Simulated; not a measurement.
# Magnetic order in a calculation of Ta₂NiO₆

Ta₂NiO₆, tetragonal, space group P4₂/mnm (No. 136). Collinear spins, PBEsol+U. Red arrows stand for moments up, blue ones for moments down; the arrows' direction in space is only a way to draw them. Other atoms are drawn small. Thin lines mark a cell that repeats in the calculation.

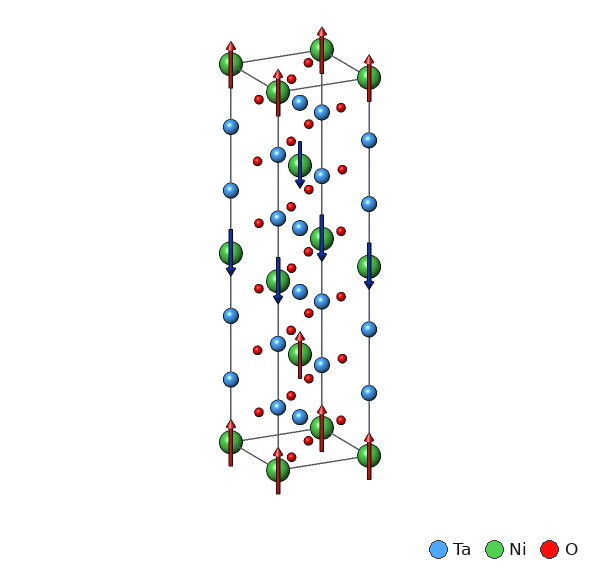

The Ni atoms carry 1.70 μB each, as the program attributes them to the atoms. Counted once each, as many moments point up as down, so the order is antiferromagnetic; the picture shows some atoms more than once. Seen from any one Ni atom, all four Ni at 4.72 Å are parallel; of the 8 Ni at 5.66 Å, 4 are parallel and 4 antiparallel; all four Ni at 6.68 Å are parallel. One run doesn't tell whether another order has a lower energy.

Run time: 4 s on 1 × NVIDIA GB200 with 32 threads of Arm Neoverse V2, shared host (SCF, PBEsol+U, spin-polarised, Ta2NiO6, 36 atoms, k-mesh 6×6×2, cutoff 420 eV).
